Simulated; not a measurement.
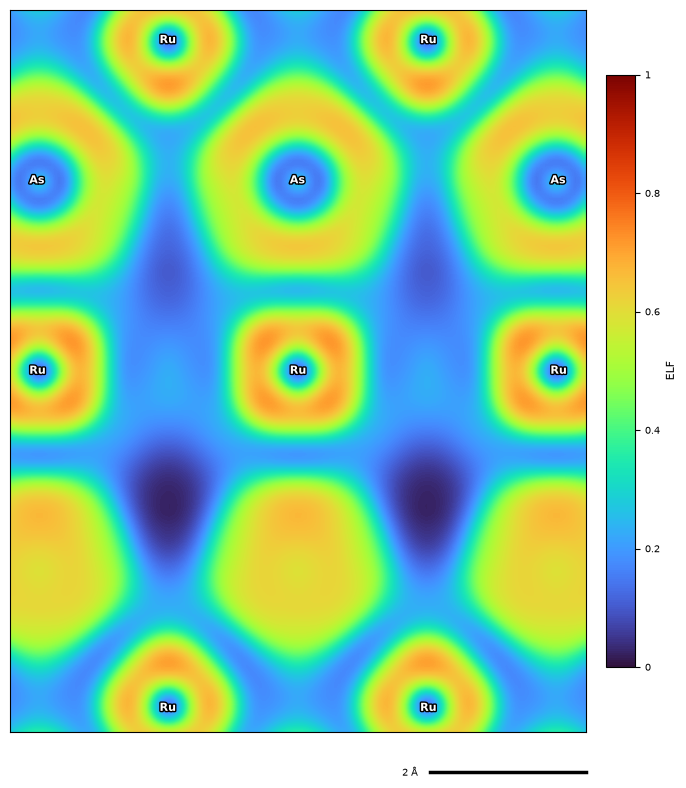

Figure. AsRu. Electron localisation function on the (101̄) plane of the conventional cell.

Space group Pnma; a structure from a database of computed crystals, not necessarily the ambient phase; computed without spin polarisation.

The calculation used DFT r2SCAN, plane waves, PAW.

In a PAW calculation such maps are meaningful between the atoms, not at the nuclei.

Q: Interpret the plot.

A: The plane passes through As and Ru nuclei.
Atoms just off the plane (As, 0.7 Å away) can leave unmarked features too.
As–Ru (2.44 Å): the ELF is about 0.40 at the midpoint.
The features right at Ru lie inside the PAW spheres, where the map follows smoothed inner orbitals and isn't to be read closely.

Timing: the run behind this (8 atoms in its input) took 59 s on one thread of Arm Neoverse V1. The host was shared, so the time is rough. The program was a development build.
